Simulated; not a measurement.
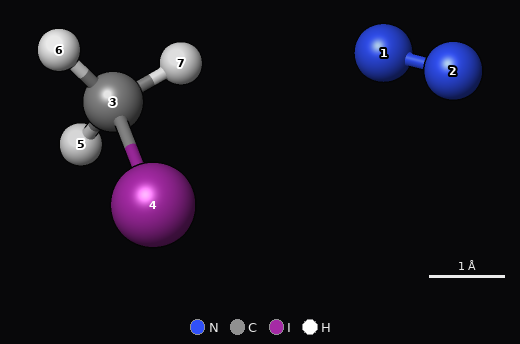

Fig. 1: The structure (ball-and-stick view, seen at a tilt; atoms are numbered from 1 in the order of the input). Bond lengths as drawn: C–H 1.09 Å, C–I 2.13 Å and N–N 1.09 Å.

Single-point calculation of CH3IN2

System: CH3IN2.
Method: RKS revPBE-D4/def2-TZVPPD.

The geometry is a complex of two molecules. The geometry comes from this level: PBE0-D4/def2-TZVP.

### The input
```yaml
crystal:
  periodic: [false, false, false]
  atoms:
    - {symbol: N, position_ang: [0.233417, -0.226870, -2.459209]}
    - {symbol: N, position_ang: [0.960306, -0.100502, -3.260603]}
    - {symbol: C, position_ang: [-0.459264, 0.004339, 1.150428]}
    - {symbol: I, position_ang: [1.591358, 0.572684, 1.089383]}
    - {symbol: H, position_ang: [-0.540226, -0.866199, 1.793868]}
    - {symbol: H, position_ang: [-1.020920, 0.842144, 1.551725]}
    - {symbol: H, position_ang: [-0.764672, -0.225396, 0.134410]}
basis:
  gaussian: {orbitals: "def2-TZVPPD.json"}
hamiltonian: {xc: {name: revPBE}, dispersion: d4}
```

Hardware: 4 threads of AMD EPYC, 63 GiB of memory available, shared host.

Launch command:
```bash
dft run in.yaml --threads 4 --pin off --events-out ev --progress --plain --max-ram 9574MiB
```

### Output
```
Functional definition: revPBE
  name "revPBE"
  cite "Zhang & Yang, Phys. Rev. Lett. 80, 890 (1998) doi:10.1103/PhysRevLett.80.890"
  cite "Perdew, Burke & Ernzerhof, Phys. Rev. Lett. 77, 3865 (1996) doi:10.1103/PhysRevLett.77.3865"
  parameter kappa = 1.245
  parameter beta = 0.06672455060314922
  exchange = pbe_x(kappa = kappa, mu = beta*pi^2/3)
  correlation = pbe_c(beta = beta)
1123 factors; their error is unknown
mean field evaluation 1: about -12159.4783 eV, gradient 6.6e1 eV
mean field evaluation 2: about -12142.0043 eV, gradient 9.6e1 eV
mean field evaluation 4: about -12169.2070 eV, gradient 7.9e0 eV
mean field evaluation 8: about -12169.3035 eV, gradient 2.5e-1 eV
mean field evaluation 16: about -12169.2733 eV, gradient 4.8e-4 eV
mean field -12169.27329314 eV, -447.2125448931 hartree, gradient 5.7e-5 eV, S^2 0.000000; 0 other end points of the search recorded, 0 dependent functions left out
reference -12169.27336274 eV, -447.2125474508 hartree; 24, 24 occupied and 197, 197 virtual orbitals, 1123 factors
Total energy: -12169.57456982 eV, -447.2236166071 hartree
```

### Summary

| quantity | value |
| --- | --- |
| outcome | converged |
| total energy | −12169.5746 eV |
| mean-field energy | −12169.2734 eV |
| dispersion energy | −0.3012 eV |
| SCF solution under orbital rotations | stable |
| wall time | 2.5 s (CPU time 8.4 s) |
| peak memory | 0.44 GiB |
